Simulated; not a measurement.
Run report: Pb$_{2}$O, single-point calculation

Pb$_{2}$O (Pn-3m, 6 atoms in the cell), computed with DFT revPBE + D3(BJ), scalar-relativistic, plane waves, PAW, no spin polarisation.

The structure derives from an entry of the Crystallography Open Database. It belongs to a series of runs on one base structure; here: volume 28.305 Å³/atom. Figures and captions count atoms from 1; the log counts them from 0 in places.

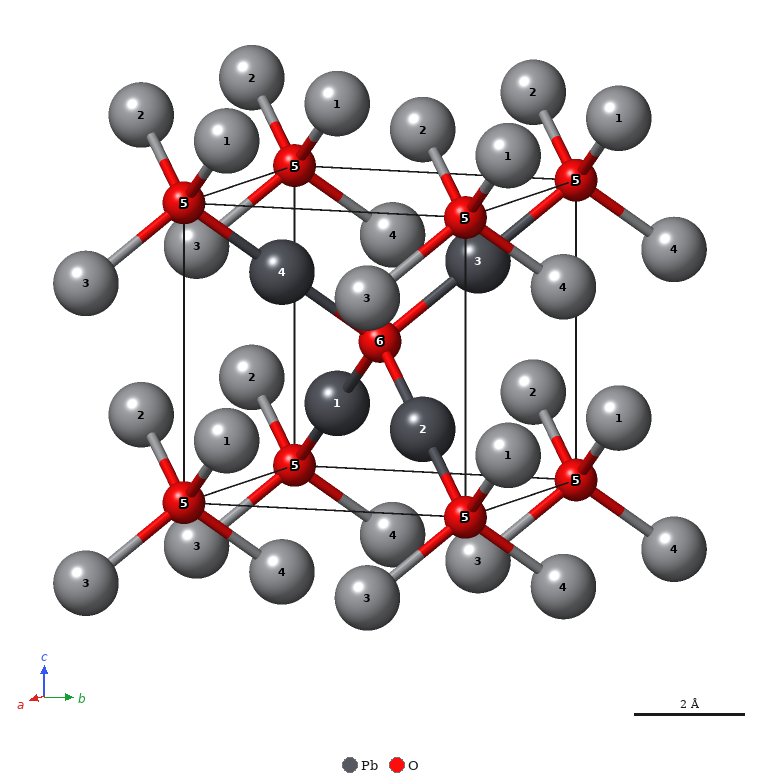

The structure as given in the input (ball-and-stick view of the cell of the calculation, seen slightly off an axis; neighbours outside the cell are drawn fainter; atoms are numbered from 1 in the order of the input). An atom can appear more than once, as a periodic image. Near neighbours in the periodic cell (some may lie outside the picture): Pb has 2 O at 2.40 Å; O has 4 Pb at 2.40 Å.

## Input file
```yaml
crystal:
  lattice:
    - [5.5377983406, 0.0, 0.0]
    - [0.0, 5.5377983406, 0.0]
    - [0.0, 0.0, 5.5377983406]
  atoms:
    - { symbol: Pb, position: [0.25, 0.25, 0.25] }
    - { symbol: Pb, position: [0.75, 0.75, 0.25] }
    - { symbol: Pb, position: [0.25, 0.75, 0.75] }
    - { symbol: Pb, position: [0.75, 0.25, 0.75] }
    - { symbol: O, position: [0.0, 0.0, 0.0] }
    - { symbol: O, position: [0.5, 0.5, 0.5] }
basis:
  ecutwfc: 420
  ecutrho_ratio: 4
kpoints:
  mp_grid: { grid: [4, 4, 4] }
hamiltonian:
  xc: revpbe
  dispersion: d3bj
scf:
  occupations: { method: gaussian, width: 0.05 }
output:
  forces: true
  stress: true
  eigenvalues: true
```

Run on 4 threads of Arm Neoverse V1, 24 GiB of memory available, shared host.

Run as:
```bash
dft run input.yaml --threads 4 --pin off --max-ram 8192MiB --backend cpu --events-out ev --progress --plain --runs-dir out
```

## The program's output
```
Engine: dft, aarch64-unknown-linux-gnu
Pseudopotentials: kind: paw
Pseudopotential: Pb, paw, valence charge 14, recommended cutoff 420 eV (normal), Pb.paw
Pseudopotential: O, paw, valence charge 6, recommended cutoff 420 eV (normal), O.paw
Functional definition: revPBE
  parameter kappa = 1.245
  parameter beta = 0.06672455060314922
  exchange = pbe_x(kappa = kappa, mu = beta*pi^2/3)
  correlation = pbe_c(beta = beta)
Crystal: 6 atoms, lattice volume = 169.829 Å³
Basis set: ecut = 420 eV, 3287 PW (Γ), exchange–correlation on 80×80×80 points (8 copies of the dense FFT grid, shifted against one another)
Bands: 41, of which v1, the nominal top of the filled ones, is band 34 counted from 1 (33 counted from 0)
Symmetry: 48 space group operations
Space group: Pn-3m (ITA 224), of the structure as read, at distance tolerance 5.5e-5 Å
k-points: 10 of 64
Non-local potential: Pb, projectors of the file, l = 0: 2, l = 1: 2, l = 2: 2, l = 3: 2
Non-local potential: O, projectors of the file, l = 0: 2, l = 1: 2, l = 2: 1
PAW form: soft (Blöchl's): semilocal exchange-correlation on the pseudo side does not see the compensation charge
PAW frozen core: Pb, regenerated for the run's functional, and the local potential with it (the file was generated under x = pbe(κ = 0.804, μ = 0.2195149727645171), c = pbe(β = 0.06672455060314922))
PAW frozen core: O, regenerated for the run's functional, and the local potential with it (the file was generated under x = pbe(κ = 0.804, μ = 0.2195149727645171), c = pbe(β = 0.06672455060314922))
PAW one-centre angular grid: Pb, 590 points (default); XC on 64 Gauss nodes
PAW one-centre angular grid: O, 110 points (default); XC on 64 Gauss nodes
Initial density: superposition of atomic densities (neutral atoms: chi_scale 0, normalization atom), corrected by the library's trained network
Initial wavefunctions: pseudopotential atomic-orbital guess
Functional: x = revpbe(κ = 1.245, μ = 0.2195149727645171), c = pbe(β = 0.06672455060314922)
SCF iter   1: F=—  HF=-48806.964971 eV  |F-HF|=—  |Δ(HF+E_count)|=         —  Δρ=2.75e-3  dr2=8.28e-3  ethr=1.77e-3  ⟨swp⟩=8.0  Hψ=1805  notcnv=0  defer=3
preconditioner: auto → LDOS  [metal: Δε(μ)=0.036 eV  Ē_g=14.762 eV  σ=0.050 eV  W_gap=0.39  n_scr=32 (ndim 8)  ℏωp=23.5 eV  f_vac=0.014  D(μ)=4.06/eV (n_scr^D=26)  β→1.0]
SCF iter   2: F=—  HF=-48806.969771 eV  |F-HF|=—  |Δ(HF+E_count)|=   4.80e-3  Δρ=1.21e-3  dr2=1.92e-3  ethr=1.22e-5  ⟨swp⟩=2.0  Hψ=873  notcnv=0  defer=19
SCF iter   3: F=—  HF=-48806.969550 eV  |F-HF|=—  |Δ(HF+E_count)|=   2.21e-4  Δρ=2.58e-4  dr2=1.15e-4  ethr=2.83e-6  ⟨swp⟩=2.0  Hψ=707  notcnv=0  defer=19
SCF iter   4: F=—  HF=-48806.969643 eV  |F-HF|=—  |Δ(HF+E_count)|=   9.28e-5  Δρ=9.95e-5  dr2=1.68e-5  ethr=1.69e-7  ⟨swp⟩=2.0  Hψ=711  notcnv=0  defer=19
SCF iter   5: F=—  HF=-48806.969575 eV  |F-HF|=—  |Δ(HF+E_count)|=   6.77e-5  Δρ=2.37e-5  dr2=1.16e-6  ethr=2.46e-8  ⟨swp⟩=2.0  Hψ=729  notcnv=0  defer=19
SCF iter   6: F=-48806.969577 eV  HF=-48806.969576 eV  |F-HF|=2.67e-8  |Δ(HF+E_count)|=   1.36e-6  Δρ=4.09e-6  dr2=3.67e-8  ethr=1.47e-10  ⟨swp⟩=8.9  Hψ=2145  notcnv=0
WARN: dispersion: an atom stands within reach of a switch of its C6 between two reference coordination numbers of its element: through that C6 alone, e_disp changes by 0.025 eV or more while the distances to its neighbours run over a stretch of 0.05 Å that contains this geometry (sites counted from 0 in the run's list of atoms or, in a supercell that it derives, in that cell's: here a list of 6) — site 0 (Pb): coordination number 3.217 (about 2.83 to 3.61 with every neighbour 0.05 Å farther or nearer), switch near 3.409 between the references 2.908 (weight 0.82) and 3.910 (weight 0.18), e_disp changing by some 0.06 eV; site 1 (Pb): coordination number 3.217 (about 2.83 to 3.61 with every neighbour 0.05 Å farther or nearer), switch near 3.409 between the references 2.908 (weight 0.82) and 3.910 (weight 0.18), e_disp changing by some 0.06 eV; site 2 (Pb): coordination number 3.217 (about 2.83 to 3.61 with every neighbour 0.05 Å farther or nearer), switch near 3.409 between the references 2.908 (weight 0.82) and 3.910 (weight 0.18), e_disp changing by some 0.06 eV; site 3 (Pb): coordination number 3.217 (about 2.83 to 3.61 with every neighbour 0.05 Å farther or nearer), switch near 3.409 between the references 2.908 (weight 0.82) and 3.910 (weight 0.18), e_disp changing by some 0.06 eV; some 0.23 eV in sum. This is how the published method behaves, and the energy and the forces stay consistent. Where you compare this geometry's total energy with another's, compare their components.e_disp too, and, where the geometries are yours to choose, keep both on one side of the switch, which a site's coordination number tells: a relaxation that ends in reach of it can search the other side under relax.adjacent_minimum: search, except where no move that the cell, the constraints and the symmetry allow carries the atom there
SCF 1 converged in 6 iterations: F = -48806.969577 eV  dr2 = 3.67e-8
  greatest PAW one-centre occupation: 0.983 electrons in one spin orbital (limit 2), on the Pb atom at site 0 (counted from 0), in its partial waves of l = 2
SCF converged after 6 iterations
Free energy (F): -48806.969577 eV
Harris-Foulkes:  -48806.969576 eV  (|F-HF|=2.67e-8)
Internal energy: -48806.964400 eV  (E = F + TS)
E sigma→0 (E₀):  -48806.966988 eV
Entropy (-TS):   -0.005177 eV (-0.863 meV/atom)
Fermi energy:    7.167476 eV
--- Per-component energies (eV) ---
  E_band       = -323.238922
  E_kinetic    = 1494.076644
  E_local      = -5643.840933  (includes V_loc(G=0)·N_el)
  E_nonlocal   = 1495.548028
  E_hartree    = 2223.401161
  E_xc         = -1028.039716
  E_vxc        = -711.412468  (∫ρ·V_xc dr)
  E_paw        = -41981.038908  (= ΣΔE_a)
  E_vpaw       = -1404.417199  (= ΣTr[D̂ρ^β])
  E_aug_tail   = 0.004923  (compensation charges beyond the density's cutoff)
  E_ewald      = -5364.319599
  E_disp       = -2.946404  (pairwise vdW)
  E_core_change = 0.190404  (= ΣΔE_core)
  E_smearing   = -0.005177  (= −TS)
  E_closure    = 0.000000  (closes the sum)
  Σ components = -48806.969577   (vs F -48806.969577, Δ=0.00e0)
--- Forces (eV/Å), atoms counted from 1 ---
  atom   1  Pb     0.00000000    -0.00000000    -0.00000000
  atom   2  Pb     0.00000000    -0.00000000     0.00000000
  atom   3  Pb     0.00000000    -0.00000000     0.00000000
  atom   4  Pb     0.00000000    -0.00000000    -0.00000000
  atom   5  O      0.00000000     0.00000000     0.00000000
  atom   6  O      0.00000000    -0.00000000    -0.00000000
  max |Σ_I F_I| component: 3.10e-28 eV/Å
--- Stress (GPa, compression-positive) ---
        0.414783       0.000000       0.000000
        0.000000       0.414783       0.000000
        0.000000       0.000000       0.414783
  P = ⅓ Tr σ = 0.4148 GPa (4.148 kbar)
--- Band table (eV; the first three rows and the last of 10) ---
  k-point 0: bands = ["-10.8993", "-9.8427", "-9.3319", "-9.3319", "-9.2920", "-9.2920", "-9.2920", "-9.2037", "-9.2037", "-9.2037", "-9.1973", "-9.1973", "-9.1973", "-9.1480", "-9.1480", "-9.0759", "-9.0759", "-9.0759", "-9.0634", "-9.0634", "-9.0634", "-8.1191", "-0.8029", "-0.0447", "-0.0447", "-0.0447", "3.7946", "3.7946", "3.7946", "5.4768", "5.4768", "6.5884", "6.5884", "6.5884", "9.2707", "9.2707", "9.2707", "9.7797", "12.2839", "12.2839", "12.2839"]
  k-point 1: bands = ["-10.8014", "-10.1255", "-9.3221", "-9.3113", "-9.2907", "-9.2804", "-9.2804", "-9.2154", "-9.2070", "-9.2070", "-9.1853", "-9.1853", "-9.1788", "-9.1542", "-9.1393", "-9.0909", "-9.0909", "-9.0891", "-9.0688", "-9.0688", "-8.8081", "-8.1930", "-0.8139", "-0.3112", "-0.0214", "-0.0214", "3.8010", "3.8010", "4.1434", "5.8236", "6.0166", "6.2984", "6.4078", "6.4078", "8.2654", "9.2428", "9.2428", "10.2322", "10.5385", "11.7117", "11.7117"]
  k-point 2: bands = ["-10.5239", "-10.5239", "-9.3020", "-9.3020", "-9.2636", "-9.2636", "-9.2622", "-9.2622", "-9.2217", "-9.2217", "-9.1679", "-9.1679", "-9.1511", "-9.1511", "-9.1248", "-9.1248", "-9.1164", "-9.1164", "-9.0712", "-9.0712", "-8.4300", "-8.4300", "-0.6886", "-0.6886", "0.0027", "0.0027", "3.8034", "3.8034", "5.0092", "5.0092", "6.2564", "6.2564", "6.8172", "6.8172", "8.1892", "8.1892", "9.1682", "9.1682", "11.2453", "11.2453", "11.5543"]
  k-point 9: bands = ["-10.8948", "-9.8530", "-9.2933", "-9.2933", "-9.2933", "-9.2752", "-9.2752", "-9.2752", "-9.2066", "-9.2066", "-9.1924", "-9.1924", "-9.1924", "-9.1668", "-9.1668", "-9.0816", "-9.0816", "-9.0816", "-9.0804", "-9.0804", "-9.0804", "-7.9386", "-0.6697", "-0.6697", "-0.6697", "1.4526", "3.0990", "3.0990", "3.0990", "6.3873", "6.3873", "6.3873", "6.5575", "6.5575", "6.5575", "8.6139", "11.5285", "11.5285", "11.5285", "11.5665", "11.5665"]
```

## Key numbers

| quantity | value |
| --- | --- |
| outcome | converged |
| space group (tolerance 0.01 Å) | Pn-3m (224) |
| electrons treated | 68 |
| free energy | −48806.9696 eV |
| dispersion energy | −2.9464 eV |
| Fermi energy | 7.167 eV |
| gap on the k-point mesh | none (metallic) |
| pressure | 0.41 GPa |
| largest force (length of the vector) | under 0.001 eV/Å |
| wall time | 1.4 s (CPU time 4.8 s) |
| peak memory | 0.51 GiB |

## Remarks

Spin–orbit coupling is left out, which matters for Pb.
